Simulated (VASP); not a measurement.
# Electron bands of Bi₂Te₂S, by element

A single layer of Bi₂Te₂S with a hexagonal cell, 7.1 Å from its lowest to its highest nuclei; a = 4.317 Å in the plane. Calculated in VASP with the PBEsol functional (a plane-wave cutoff of 300 eV and 9 × 9 × 1 k-points). The size of the dots shows how much of each state lies on each element, as shares of the weight projected on atoms.

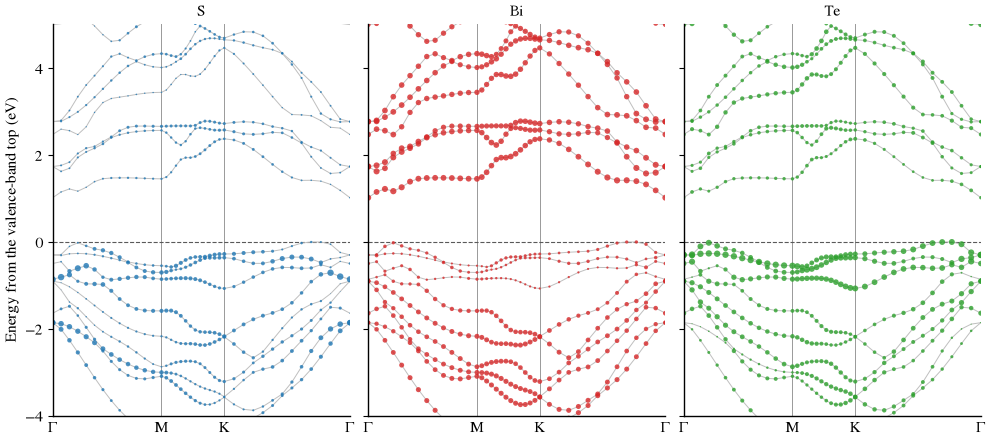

At the valence-band top, between Γ and K (about 23 % of the way from Γ), 71 % of the weight lies on Te, 22 % on Bi and 7 % on S. At the conduction-band bottom, at Γ, 72 % of the weight lies on Bi, 23 % on Te and 5 % on S. Along this path the valence-band top lies between Γ and K (about 23 % of the way from Γ) and the conduction-band bottom at Γ. That makes an indirect gap of 1.02 eV. Vertical transitions start at 1.19 eV, between Γ and M (about 23 % of the way from Γ). Gaps from PBEsol tend to fall short of measured ones, often by a third or more. Spin–orbit coupling is left out.

Run time: 28 s on 2 MPI ranks of Intel Xeon 6975P-C (Granite Rapids), shared host (VASP, SCF, bands and DOS, PBEsol, Bi2Te2S, 5 atoms, k-mesh 9×9×1, cutoff 300 eV).
